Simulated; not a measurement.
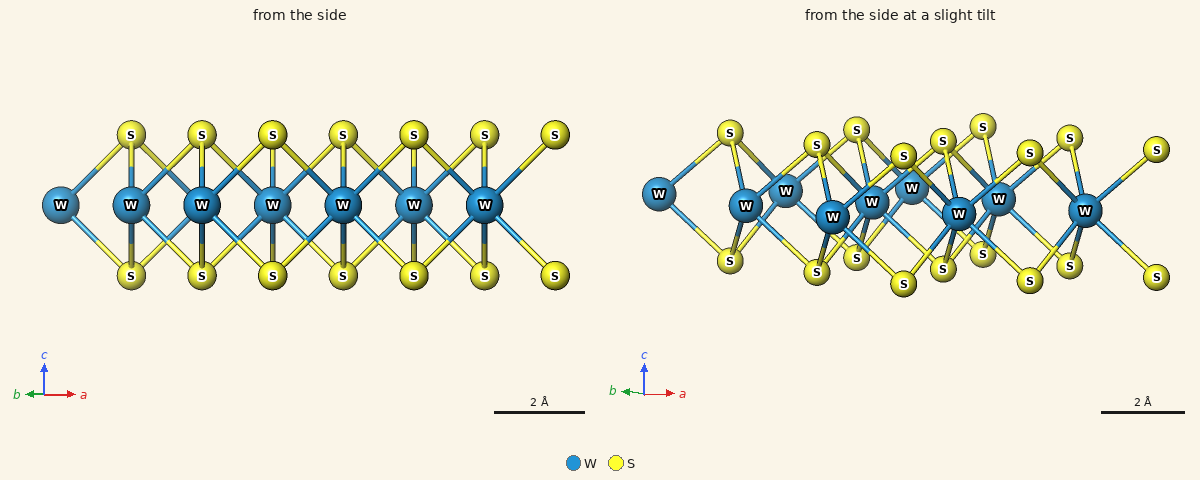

A ball-and-stick picture of a periodic sheet, seen from the side and from the side at a slight tilt. The surface normal points up in side views; the vacuum is left out. 3×3 cells are drawn in the plane, with atoms at the edges repeated.

The cell holds 1 W, 2 S.

Q: What is exposed at the top and at the bottom?

A: The top face ends in S, the bottom face in S. The two faces are alike.

Q: Read the thickness off the scale bar.

A: About 3.1 Å from the lowest to the highest atom.

Q: Name the atomic layers in order from the top face down.

A: Three planes: S / W / S.

Q: How are the atoms coordinated and connected?

A: About every W there are six S in a trigonal prismatic arrangement at about 2.4 Å. The coordination shell of S holds three W in a trigonal pyramidal arrangement at about 2.4 Å. Not all metal-metal contacts are counted. The bonds build WS2 layers parallel to the surface.

Source of the structure: a structure listed in the Materials Project. The cell was then strained or its atoms displaced on purpose. The atoms were relaxed in a fixed cell with the program, DFT PBEsol, scalar-relativistic, plane waves, PAW.

Run time: the PBEsol relaxation behind this (3 atoms in its input) took 2.4 min (wall time) on one thread of Arm Neoverse V2, with a peak memory of 0.61 GiB. The command was `dft run input.yaml --threads 1 --pin off --max-ram 2560MiB --backend cpu --events-out ev --progress --plain --runs-dir out`. The host was shared, and the program was a development build.
